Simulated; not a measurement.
# Bands of MoS₂ along high-symmetry lines by LDA and r²SCAN

MoS₂ in the hexagonal space group P6̄m2; a = 3.184 Å and c = 17.335 Å. The same cell and path were run with LDA and r²SCAN. Each set has its zero at its own valence-band top.

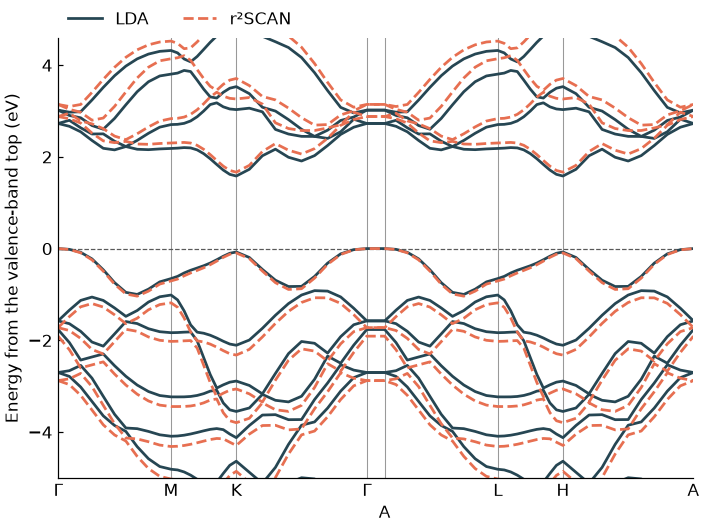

| functional | gap on the path (eV) | smallest vertical gap (eV) | valence top | conduction bottom |
| --- | --- | --- | --- | --- |
| LDA | 1.58 | 1.66 | Γ and A | K and H |
| r²SCAN | 1.67 | 1.76 | Γ and A | K and H |

r²SCAN gives the widest gap on this path, 1.67 eV, and LDA the narrowest, 1.58 eV: 0.09 eV apart. Both band edges stay at the same points. Spin–orbit coupling isn't included.

Values given without a source come from calculations.

What the underlying runs cost (SCF and bands, MoS2, 3 atoms, k-mesh 12×12×2), all on 4 threads of Arm Neoverse V2, shared host:

| level | cutoff | wall time |
| --- | --- | --- |
| LDA | 420 eV | 14 s |
| r2SCAN | 500 eV | 29 s |
